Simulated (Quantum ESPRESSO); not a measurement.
# Phonons of Ta

Ta, cubic, space group Im3̄m (No. 229); a = 3.245 Å. The plot shows phonons computed with LDA in Quantum ESPRESSO by density-functional perturbation theory on 4 × 4 × 4 wavevectors, at the computed lattice constants. The density of states is smoothed a little.

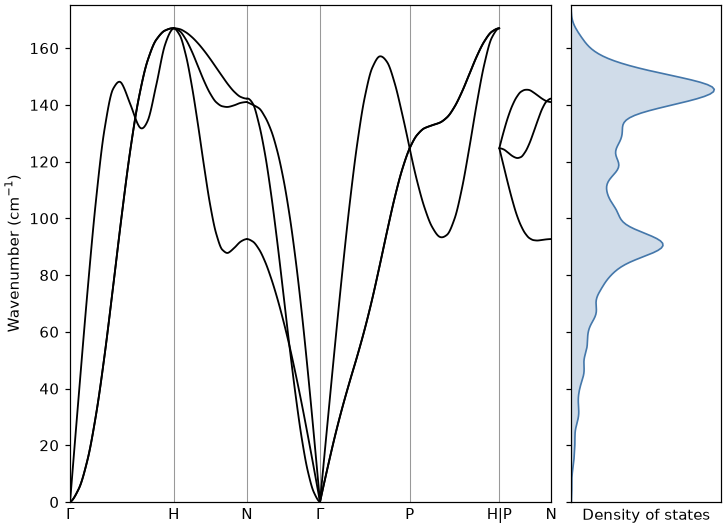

One atom in the primitive cell leaves just the three acoustic branches. The highest frequency on these lines is 167 cm⁻¹, at H. Half of the modes lie below 119 cm⁻¹, and the density of states is highest near 145 cm⁻¹. Along Γ–P, for example, the two lowest branches coincide: they are the transverse acoustic pair, which reaches 125 cm⁻¹ at P. At 300 K the thermal energy kT corresponds to 209 cm⁻¹; the harmonic heat capacity then reaches 97 % of the classical 3R per mole of atoms.

Wall times in the study that this comes from, which may hold more runs than are used here (LDA, Ta, 1 atom, k-mesh 16×16×16, cutoff 58 Ry, q-mesh 4×4×4), on shared hosts:

| program | run | hardware | wall time |
| --- | --- | --- | --- |
| Quantum ESPRESSO's ph.x | phonons by linear response | 4 MPI ranks of Arm Neoverse V1 | 24 min |
| Quantum ESPRESSO's matdyn.x | phonon dispersion | 1 thread of Arm Neoverse V1 | 0.46 s |

Each time is that of one step. Some steps read the files of earlier runs, which need not all be listed here.

[This study's Quantum ESPRESSO runs used version 7.5.]
